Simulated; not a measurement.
# The band structure of BiClO

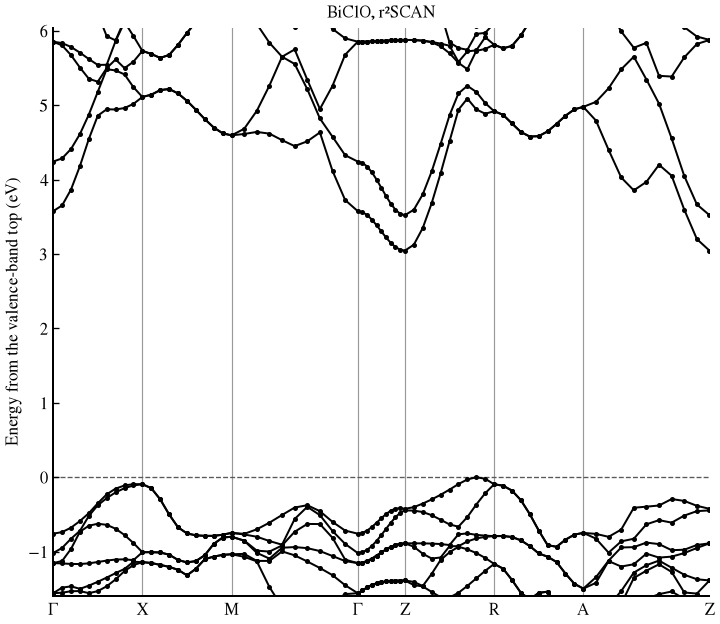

BiClO in the tetragonal space group P4/nmm, a = 3.886 Å and c = 7.349 Å. The bands below were computed with r²SCAN (a plane-wave cutoff of 500 eV and 6 × 6 × 4 k-points). Dots are the computed points. Zero is the top of the valence band.

On the lines shown, the highest filled state is between R and Z (about 20 % of the way from R), the lowest empty one at Z. The gap between them is 3.05 eV and indirect; the smallest vertical gap is 3.47 eV, at Z. Spin–orbit coupling is left out; with Bi in the crystal it would split and shift some of these bands, gaps included.

| point | highest filled (eV) | lowest empty (eV) | difference (eV) |
| --- | --- | --- | --- |
| Γ | −0.76 | 3.58 | 4.34 |
| X | −0.09 | 5.11 | 5.21 |
| M | −0.75 | 4.60 | 5.34 |
| Z | −0.42 | 3.05 | 3.47 |
| R | −0.09 | 4.92 | 5.02 |
| A | −0.75 | 4.98 | 5.73 |

The run (SCF and bands, r2SCAN, BiClO, 6 atoms, k-mesh 6×6×4, cutoff 500 eV) took 8.1 s on 1 × NVIDIA H100 80GB HBM3 (shared by up to 3 runs) with 4 threads of AMD EPYC 7R13 (Zen 3), shared host.
